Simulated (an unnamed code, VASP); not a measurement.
**NbB2 in two plane-wave programs**

Aim: how closely do two programs agree when they are given the same cell, functional and k mesh?

Method: plane waves, with VASP 6.6.1 beside it; relaxation of cell and atoms at PBEsol, in the unnamed code.

## 1. The structure

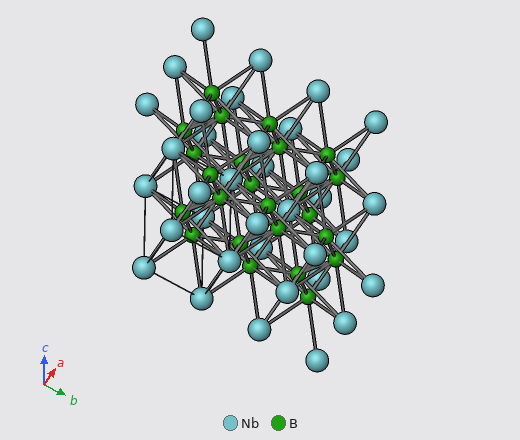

The starting structure, seen from a free direction (niobium teal, boron green). 2×3×2 cells are drawn. Some periodic images of atoms are drawn too.

Coordinates:

```cif
data_structure
_symmetry_space_group_name_H-M 'P6/mmm'
_symmetry_Int_Tables_number 191
_cell_length_a 3.1100
_cell_length_b 3.1100
_cell_length_c 3.2700
_cell_angle_alpha 90.000
_cell_angle_beta 90.000
_cell_angle_gamma 120.000
_cell_volume 27.39
loop_
_atom_site_label
_atom_site_type_symbol
_atom_site_symmetry_multiplicity
_atom_site_Wyckoff_symbol
_atom_site_fract_x
_atom_site_fract_y
_atom_site_fract_z
_atom_site_occupancy
Nb1 Nb 1 a 0.00000 0.00000 0.00000 1
B1 B 2 d 0.66667 0.33333 0.50000 1
```

## 2. VASP: relaxation of cell and atoms, PBEsol

The relaxed volume is the usual yardstick between codes: its relative difference is about their pressure difference at one cell divided by the bulk modulus.

Lines of VASP's logs that name or quote its potential files are left out.

INCAR reads:

```
SYSTEM = NbB2
PREC = Accurate
ENCUT = 450
EDIFF = 1E-06
NELM = 100
ISMEAR = 0
SIGMA = 0.03
LREAL = .FALSE.
ALGO = Normal
GGA = PS
NBANDS = 15
LORBIT = 11
LWAVE = .FALSE.
LCHARG = .FALSE.
KPAR = 2
IBRION = 2
NSW = 50
ISIF = 3
EDIFFG = -0.01
```

POSCAR reads:

```
NbB2
1.0
    3.1100000000      0.0000000000      0.0000000000
   -1.5550000000      2.6933390058      0.0000000000
    0.0000000000      0.0000000000      3.2700000000
Nb B
1 2
Direct
    0.0000000000      0.0000000000      0.0000000000
    0.6666666667      0.3333333333      0.5000000000
    0.3333333333      0.6666666667      0.5000000000
```

KPOINTS reads:

```
Automatic mesh
0
Gamma
8 8 6
0 0 0
```

PAW data sets: Nb_sv and B (PBE family, release 64).

Command:

```bash
mpirun -np 2 vasp_std
```

Numbers of over 12 decimals in the logs are rounded to 6 here.

The program printed:

```text
[banner, memory and clock lines left out]
running    2 mpi-ranks, on    1 nodes
 distrk:  each k-point on    1 cores,    2 groups
 distr:  one band on    1 cores,    1 groups

 POSCAR found type information on POSCAR NbB
 POSCAR found :  2 types and       3 ions
|                                                                             |
|               ----> ADVICE to this user running VASP <----                  |
|                                                                             |
|     You enforced a specific xc type in the INCAR file but a different       |
|     [... a line on the potential file left out ...]
|     I HOPE YOU KNOW WHAT YOU ARE DOING!                                     |
|                                                                             |

 LDA part: xc-table for (Slater+PW92), standard interpolation
 POSCAR, INCAR and KPOINTS ok, starting setup
 FFT: planning ... GRIDC
 FFT: planning ... GRID_SOFT
 FFT: planning ... GRID
 WAVECAR not read
 entering main loop
       N       E                     dE             d eps       ncg     rms          rms(c)
DAV:   1     0.123713655639E+03    0.12371E+03   -0.92742E+03  1200   0.112E+03
DAV:   2    -0.244741826659E+02   -0.14819E+03   -0.14402E+03  1445   0.387E+02
DAV:   3    -0.303709724131E+02   -0.58968E+01   -0.56839E+01  1909   0.636E+01
DAV:   4    -0.305730015588E+02   -0.20203E+00   -0.20194E+00  1574   0.115E+01
DAV:   5    -0.305786352355E+02   -0.56337E-02   -0.56329E-02  1928   0.173E+00    0.122E+01
DAV:   6    -0.273635793300E+02    0.32151E+01   -0.12650E+01  1934   0.273E+01    0.306E+00
DAV:   7    -0.273792165264E+02   -0.15637E-01   -0.42348E-01  1475   0.577E+00    0.204E+00
DAV:   8    -0.273773933933E+02    0.18231E-02   -0.47308E-02  2227   0.175E+00    0.308E-01
DAV:   9    -0.273773831948E+02    0.10199E-04   -0.29260E-03  1654   0.488E-01    0.117E-01
DAV:  10    -0.273772634273E+02    0.11977E-03   -0.67051E-04  1692   0.243E-01    0.434E-02
DAV:  11    -0.273772519656E+02    0.11462E-04   -0.96357E-05  1671   0.114E-01    0.219E-02
DAV:  12    -0.273772438772E+02    0.80884E-05   -0.25622E-05  1716   0.449E-02    0.275E-03
DAV:  13    -0.273772439916E+02   -0.11442E-06   -0.11676E-06   975   0.109E-02
   1 F= -.27377244E+02 E0= -.27376064E+02  d E =-.273772E+02
[...]
2 F= -.27378744E+02 E0= -.27377965E+02  d E =-.149987E-02
[...]
3 F= -.27379098E+02 E0= -.27378183E+02  d E =-.185354E-02
[...]
4 F= -.27380080E+02 E0= -.27379640E+02  d E =-.982354E-03
[...]
5 F= -.27380122E+02 E0= -.27379605E+02  d E =-.102445E-02
[...]
6 F= -.27380125E+02 E0= -.27379537E+02  d E =-.335335E-05
 trial-energy change:   -0.000003  1 .order   -0.000000   -0.000133    0.000133
 step:   0.4552(harm=  0.4552)  dis= 0.00000  next Energy=   -27.380155 (dE=-0.334E-04)
 bond charge predicted
       N       E                     dE             d eps       ncg     rms          rms(c)
DAV:   1    -0.273803297082E+02   -0.20427E-03   -0.55810E-03  1515   0.964E-01    0.100E-01
DAV:   2    -0.273801797605E+02    0.14995E-03   -0.68881E-04  1697   0.312E-01    0.345E-02
DAV:   3    -0.273801558480E+02    0.23913E-04   -0.58028E-05  1813   0.629E-02    0.141E-02
DAV:   4    -0.273801550456E+02    0.80236E-06   -0.27446E-05  2111   0.402E-02    0.112E-02
DAV:   5    -0.273801566754E+02   -0.16298E-05   -0.82919E-07  1060   0.857E-03    0.663E-03
DAV:   6    -0.273801587567E+02   -0.20814E-05   -0.31021E-06  1718   0.116E-02    0.134E-03
DAV:   7    -0.273801588236E+02   -0.66862E-07   -0.18707E-07   649   0.430E-03
   7 F= -.27380159E+02 E0= -.27379606E+02  d E =-.368453E-04
 curvature:  -0.27 expect dE=-0.673E-07 dE for cont linesearch -0.765E-08
 trial: gam=-0.02582 g(F)=  0.175E-48 g(S)=  0.252E-06 ort = 0.222E-05 (trialstep = 0.819E+00)
 search vector abs. value=  0.252E-06
 reached required accuracy - stopping structural energy minimisation
```

From OUTCAR (step 2):

```text
ion  position               nearest neighbor table
   1  0.000  0.000  0.000-   2 2.43   3 2.43   2 2.43   3 2.43   2 2.43   2 2.43   3 2.43   3 2.43
                             2 2.43   2 2.43   3 2.43   3 2.43
   2  0.667  0.333  0.500-   3 1.80   3 1.80   3 1.80   1 2.43   1 2.43   1 2.43   1 2.43   1 2.43
                             1 2.43
   3  0.333  0.667  0.500-   2 1.80   2 1.80   2 1.80   1 2.43   1 2.43   1 2.43   1 2.43   1 2.43
                             1 2.43

  LATTYP: Found a hexagonal cell.
 ALAT       =     3.1100000000
 C/A-ratio  =     1.0514469453

 Subroutine GETGRP returns: Found 24 space group operations
 (whereof 24 operations were pure point group operations)

The static configuration has the point symmetry D_6h.

 Found     40 irreducible k-points:

   k-points           NKPTS =     40   k-points in BZ     NKDIM =     40   number of bands    NBANDS=     15

   dimension x,y,z NGX =    24 NGY =   24 NGZ =   24
   dimension x,y,z NGXF=    48 NGYF=   48 NGZF=   48

   ENCUT  =  450.0 eV  33.07 Ry    5.75 a.u.   5.38  5.38  5.66*2*pi/ulx,y,z

   NELECT =      19.0000    total number of electrons

 k-points in reciprocal lattice and weights: Automatic mesh
   0.00000000  0.00000000  0.00000000       0.003
   0.12500000 -0.00000000  0.00000000       0.016
   0.25000000 -0.00000000  0.00000000       0.016
   0.37500000 -0.00000000  0.00000000       0.016
   0.50000000 -0.00000000  0.00000000       0.008
   0.12500000  0.12500000  0.00000000       0.016
   0.25000000  0.12500000  0.00000000       0.031
   0.37500000  0.12500000  0.00000000       0.031
   0.25000000  0.25000000  0.00000000       0.016
[...]
0.25000000  0.25000000  0.50000000       0.016
   0.37500000  0.25000000  0.50000000       0.016

 average (electrostatic) potential at core
       1 -76.5045       2 -20.7921       3 -20.7921

 E-fermi :  12.6955

 k-point     1 :       0.0000    0.0000    0.0000
  band No.  band energies     occupation
    ...
      5      -1.7121      2.00000
      6       8.2407      2.00000
      7       8.2407      2.00000
      8       8.2729      2.00000
      9       9.5118      2.00000
     10      13.9133      0.00000
     11      13.9133      0.00000
     12      15.8529      0.00000
     13      15.8529      0.00000
     14      16.9238      0.00000
    ...

 k-point     2 :       0.1250   -0.0000    0.0000
  band No.  band energies     occupation
    ...
      5      -1.3910      2.00000
      6       7.4865      2.00000
      7       8.3322      2.00000
      8       8.5000      2.00000
      9       9.0166      2.00000
     10      13.7576      0.00000
     11      14.4217      0.00000
     12      14.6264      0.00000
     13      14.8281      0.00000
     14      18.0251      0.00000
    ...

 k-point     3 :       0.2500   -0.0000    0.0000
  band No.  band energies     occupation
    ...
      5      -0.4999      2.00000
      6       5.9168      2.00000
      7       8.1889      2.00000
      8       8.4472      2.00000
      9       8.7344      2.00000
     10      13.4101      0.00000
     11      13.5547      0.00000
     12      14.4064      0.00000
     13      15.3272      0.00000
     14      18.6804      0.00000
    ...

  Total        0.0010518      0.0010518      0.0036711      0.0000000      0.0000000      0.0000000
  in kB        0.0617406      0.0617406      0.2154931      0.0000000      0.0000000      0.0000000
  external PRESSURE =       0.1129914 kB  Pullay stress =       0.0000000 kB

  energy-cutoff  :      450.00
  volume of cell :       27.29
      direct lattice vectors                 reciprocal lattice vectors
     3.093170162 -0.000000000  0.000000000     0.323292916  0.186653252  0.000000000
    -1.546585081  2.678763939  0.000000000    -0.000000000  0.373306504  0.000000000
    -0.000000000 -0.000000000  3.294081679    -0.000000000 -0.000000000  0.303574743

 POSITION                                       TOTAL-FORCE (eV/Angst)
 -----------------------------------------------------------------------------------
      0.00000     -0.00000      0.00000         0.000000      0.000000      0.000000
      1.54659      0.89292      1.64704        -0.000000      0.000000     -0.000000
     -0.00000      1.78584      1.64704         0.000000     -0.000000     -0.000000
 -----------------------------------------------------------------------------------
    total drift:                               -0.000000      0.000000      0.000000

  FREE ENERGIE OF THE ION-ELECTRON SYSTEM (eV)
  ---------------------------------------------------
  free  energy   TOTEN  =       -27.3801588236 eV

  energy  without entropy=      -27.3790540858  energy(sigma->0) =      -27.37960645

 reached required accuracy - stopping structural energy minimisation

 total charge
# of ion       s       p       d       tot
------------------------------------------
    1        2.153   6.058   2.580  10.790
    2        0.666   1.303   0.000   1.969
    3        0.666   1.303   0.000   1.969
--------------------------------------------------
tot          3.484   8.664   2.580  14.728

[... 3 further parts left out ...]
```

## 3. The unnamed code: relaxation of cell and atoms, PBEsol

The unnamed code runs on its default PAW (the set named soft_2) files.

The same cell, functional, mesh and smearing now go to the unnamed code, which takes its cutoff from its data sets.

input.yaml reads:

```yaml
crystal:
  lattice:
    - [3.11, 0.0, 0.0]
    - [-1.555, 2.6933390058, 0.0]
    - [0.0, 0.0, 3.27]
  atoms:
    - { symbol: Nb, position: [0.0, 0.0, 0.0] }
    - { symbol: B, position: [0.6666666667, 0.3333333333, 0.5] }
    - { symbol: B, position: [0.3333333333, 0.6666666667, 0.5] }
hamiltonian:
  xc: pbesol
  pseudopotentials: { kind: paw }
kpoints:
  mp_grid: { grid: [8, 8, 6] }
scf:
  occupations: { method: gaussian, width: 0.03 }
relax:
  f_tol: 0.01
  max_steps: 60
  cell: { stress_tol: 0.05 }
output:
  forces: true
  stress: true
  write_density: true
  write_potential: true
  elf: true
  volumetric_format: npy
```

Command:

```bash
dft run input.yaml --threads 4 --pin off --max-ram 9216MiB --backend cpu --events-out ev --progress --plain --runs-dir out
```

The program printed:

```text
Engine: dft, aarch64-unknown-linux-gnu
Pseudopotentials: kind: paw
Pseudopotential: Nb, paw, valence charge 13, recommended cutoff 420 eV (normal), Nb.paw
Pseudopotential: B, paw, valence charge 3, recommended cutoff 420 eV (normal), B.paw
Functional definition: PBEsol
  exchange = pbesol_x
  correlation = pbesol_c
Crystal: 3 atoms, lattice volume = 27.390 Å³
Basis set: ecut = 420 eV, 551 PW (Γ), exchange–correlation on 48×48×48 points (8 copies of the dense FFT grid, shifted against one another)
Bands: 14, of which v1, the nominal top of the filled ones, is band 10 counted from 1 (9 counted from 0)
Symmetry: 24 space group operations
Space group: P6/mmm (ITA 191), of the structure as read, at distance tolerance 3.0e-5 Å
k-points: 40 of 384
Non-local potential: Nb, projectors of the file, l = 0: 3, l = 1: 2, l = 2: 2, l = 3: 1
Non-local potential: B, projectors of the file, l = 0: 2, l = 1: 2, l = 2: 1
PAW form: soft (Blöchl's): semilocal exchange-correlation on the pseudo side does not see the compensation charge
PAW frozen core: Nb, regenerated for the run's functional, and the local potential with it (the file was generated under x = pbe(κ = 0.804, μ = 0.219515), c = pbe(β = 0.066725))
PAW frozen core: B, regenerated for the run's functional, and the local potential with it (the file was generated under x = pbe(κ = 0.804, μ = 0.219515), c = pbe(β = 0.066725))
PAW one-centre angular grid: Nb, 590 points (default); XC on 64 Gauss nodes
PAW one-centre angular grid: B, 110 points (default); XC on 64 Gauss nodes
Initial density: superposition of atomic densities (neutral atoms: chi_scale 0, normalization atom), corrected by the library's trained network
Initial wavefunctions: pseudopotential atomic-orbital guess
Functional: x = pbesol(κ = 0.804, μ = 0.123457), c = pbesol(β = 0.046)
SCF iter   1: F=—  HF=-4803.128423 eV  |F-HF|=—  |Δ(HF+E_count)|=         —  Δρ=5.47e-3  dr2=1.27e-2  ethr=1.77e-3  ⟨swp⟩=5.9  Hψ=3026  notcnv=0
preconditioner: auto → none  [metal: Δε(μ)=0.016 eV  Ē_g=9.427 eV  σ=0.030 eV  W_gap=0.29  n_scr=8 (ndim 8)  ℏωp=23.5 eV  f_vac=0.000  D(μ)=4.74/eV (n_scr^D=82)  sad-step TF]
SCF iter   2: F=—  HF=-4803.127229 eV  |F-HF|=—  |Δ(HF+E_count)|=   1.19e-3  Δρ=4.07e-3  dr2=7.99e-3  ethr=6.70e-5  ⟨swp⟩=1.3  Hψ=894  notcnv=0
SCF iter   3: F=—  HF=-4803.125444 eV  |F-HF|=—  |Δ(HF+E_count)|=   1.78e-3  Δρ=9.78e-4  dr2=1.26e-4  ethr=4.21e-5  ⟨swp⟩=2.1  Hψ=866  notcnv=0
SCF iter   4: F=—  HF=-4803.125396 eV  |F-HF|=—  |Δ(HF+E_count)|=   4.84e-5  Δρ=2.40e-4  dr2=9.05e-6  ethr=6.64e-7  ⟨swp⟩=2.0  Hψ=912  notcnv=0
SCF iter   5: F=—  HF=-4803.125398 eV  |F-HF|=—  |Δ(HF+E_count)|=   2.90e-6  Δρ=5.75e-5  dr2=6.41e-7  ethr=4.77e-8  ⟨swp⟩=2.1  Hψ=639  notcnv=0
SCF iter   6: F=-4803.125398 eV  HF=-4803.125398 eV  |F-HF|=2.96e-8  |Δ(HF+E_count)|=   1.91e-7  Δρ=1.53e-5  dr2=3.92e-8  ethr=5.26e-10  ⟨swp⟩=7.6  Hψ=2925  notcnv=0
SCF 1 converged in 6 iterations: F = -4803.125398 eV  dr2 = 3.92e-8
  greatest PAW one-centre occupation: 0.998 electrons in one spin orbital (limit 2), on the Nb atom at site 0 (counted from 0), in its partial waves of l = 0
relax step   1: F+E_penalty+E_count = -4803.12539823 eV  Δ(F+E_penalty+E_count) = +0.000e0 eV  max|allowed force component| = 2.837e-16 eV/Å  Δτ_max = 0.0000 Å  P = -0.943 GPa  Ω = 27.390 Å³  (6 SCF iters, dr2 threshold 1.00e-7 eV, accepted)
[...]
relax step   2: F+E_penalty+E_count = -4803.12832910 eV  Δ(F+E_penalty+E_count) = -2.931e-3 eV  max|allowed force component| = 5.983e-16 eV/Å  Δτ_max = 0.0000 Å  P = -0.500 GPa  Ω = 27.361 Å³  energy of the carried Pulay correction = +4.921e-5 eV  (6 SCF iters, dr2 threshold 3.00e-7 eV, accepted)
[...]
relax step   3: F+E_penalty+E_count = -4803.12861761 eV  Δ(F+E_penalty+E_count) = -2.885e-4 eV  max|allowed force component| = 3.146e-16 eV/Å  Δτ_max = 0.0000 Å  P = +0.174 GPa  Ω = 27.305 Å³  energy of the carried Pulay correction = +1.208e-4 eV  (6 SCF iters, dr2 threshold 3.00e-7 eV, accepted)
[...]
relax step   4: F+E_penalty+E_count = -4803.12862044 eV  Δ(F+E_penalty+E_count) = -2.834e-6 eV  max|allowed force component| = 1.295e-16 eV/Å  Δτ_max = 0.0000 Å  P = -0.007 GPa  Ω = 27.320 Å³  energy of the carried Pulay correction = +1.017e-4 eV  (6 SCF iters, dr2 threshold 1.81e-7 eV, accepted)
[...]
relax step   5: F+E_penalty+E_count = -4803.12851807 eV  Δ(F+E_penalty+E_count) = +1.024e-4 eV  max|allowed force component| = 8.018e-17 eV/Å  Δτ_max = 0.0000 Å  P = -0.006 GPa  Ω = 27.320 Å³  stress off target by 1.79e-2 GPa  SCF on the basis re-selected at this cell (its energy is not comparable with the rows above)  (8 SCF iters)
basis re-selected at this cell: Δ(F+E_penalty+E_count) = +1.024e-4 eV, ΔP = +0.001 GPa vs the last step (what re-selecting the basis moved, of the pressure what is left beyond the Pulay correction that the steps carried, after the strain that the cell walked since its last selection, with what the two solves' SCF thresholds leave and, on support functions, any second-order correction that the steps lacked; it is no m [...]
SCF converged after 8 iterations
Free energy (F): -4803.128518 eV
Harris-Foulkes:  -4803.128518 eV  (|F-HF|=9.09e-13)
Internal energy: -4803.127498 eV  (E = F + TS)
E sigma→0 (E₀):  -4803.128008 eV
Entropy (-TS):   -0.001020 eV (-0.340 meV/atom)
Fermi energy:    18.688545 eV
--- Per-component energies (eV) ---
  E_band       = -15.766243
  E_kinetic    = 498.569000
  E_local      = -701.469601  (includes V_loc(G=0)·N_el)
  E_nonlocal   = 142.387866
  E_hartree    = 225.775626
  E_xc         = -241.705770
  E_vxc        = -293.015149  (∫ρ·V_xc dr)
  E_paw        = -3168.496583  (= ΣΔE_a)
  E_vpaw       = -113.789615  (= ΣTr[D̂ρ^β])
  E_aug_tail   = 0.000004  (compensation charges beyond the density's cutoff)
  E_ewald      = -1558.406170
  E_core_change = 0.218131  (= ΣΔE_core)
  E_smearing   = -0.001020  (= −TS)
  E_closure    = 0.000000  (closes the sum)
  Σ components = -4803.128518   (vs F -4803.128518, Δ=0.00e0)
--- Forces (eV/Å), atoms counted from 1 ---
  atom   1  Nb     0.00000000     0.00000000     0.00000000
  atom   2  B      0.00000000    -0.00000000     0.00000000
  atom   3  B      0.00000000     0.00000000    -0.00000000
  max |Σ_I F_I| component: 7.40e-17 eV/Å
--- Stress (GPa, compression-positive) ---
       -0.017623       0.000000       0.000000
       -0.000000      -0.017623      -0.000000
        0.000000      -0.000000       0.017912
  P = ⅓ Tr σ = -0.0058 GPa (-0.058 kbar)
--- Band table (eV; the first three rows and the last of 40) ---
  k-point 0: bands = [... 6 lower, 14.2414, 14.2710, 15.5034, 19.9010, 19.9010, 21.8271, 21.8271, 22.9177]
  k-point 1: bands = [... 6 lower, 14.5572, 14.5572, 16.6427, 18.6279, 18.6279, 20.9010, 20.9010, 22.9517]
  k-point 2: bands = [... 6 lower, 15.4811, 15.4811, 17.2870, 17.2870, 18.3272, 18.9951, 18.9951, 22.8879]
  k-point 39: bands = [... 6 lower, 12.4540, 13.8733, 14.5250, 20.9017, 22.9375, 22.9726, 23.6406, 24.4257]
--- Relaxed structure (4 steps of the walk, 4 accepted, 1 SCFs on fresh bases) ---
  F+E_penalty+E_count = -4803.12851807 eV   max|allowed force component| = 8.018e-17 eV/Å   (the final SCF, on the basis selected at the relaxed cell)
  cell:  # Å, volume = 27.3201 Å³
    - [3.093276, 0, 0]
    - [-1.546638, 2.678855, 0]
    - [0, 0, 3.296968]
  atoms:
    - { symbol: Nb, position: [0, 0, 0] }
    - { symbol: B, position: [0.666667, 0.333333, 0.500000] }
    - { symbol: B, position: [0.333333, 0.666667, 0.500000] }
```

The job ended after 1.9 s (4 threads of Arm Neoverse V1, shared host; peak memory 0.32 GiB; 5.9 s of CPU time).

## 4. Side by side

Known differences besides the PAW data sets themselves: both relaxations stop at a tolerance, which leaves soft axes loose, and VASP keeps its plane-wave basis; the cutoff is 420 eV in the unnamed code and 450 eV in VASP; the unnamed code makes its cores anew for this functional, VASP keeps those of its PBE data sets; VASP leaves aspherical gradient terms in its spheres out (LASPH is not set), the unnamed code keeps them; the unnamed code adds a Pulay correction to the stress that steers its cell, VASP none. Total energies have different zeros and are not compared.

Both answers:

```csv
quantity,unnamed code,VASP,difference
volume (Å³),27.32,27.29,+0.09 %
"edge a after relaxation, in the typed setting (Å)",3.093,3.093,+0.00 %
"edge c after relaxation, in the typed setting (Å)",3.297,3.294,+0.09 %
```

The walks stopped with -0.01 GPa left in the unnamed code and 0.01 GPa in VASP; each walk ends within a tolerance, so the volume difference is uncertain by about these residues over the bulk modulus, most in soft cells.

## 5. What came out

```yaml
difference_in_volume_relaxation_of_cell_and_atoms_pbesol: 0.094 %
```

The difference in volume is 0.094 % (relaxation of cell and atoms, PBEsol), within the 1.2 % picked in this series as the mark of a large difference, as far as the stopping tolerances let one tell. Differences of this kind measure data sets and numerical settings, not the functional's error against experiment.

[Lines on the potential files, build, host, timing and source positions are cut from VASP's logs without a mark.]

[Logs are printed without paths, hosts, clocks, repeated set-up lines and the standing remarks that a program may print on its own settings, such as how far it seeks lower states.]

[Hosts, paths, dates, database ids (printed as entryN), source tags and the programs' standing remarks are cut or masked in the printed files.]
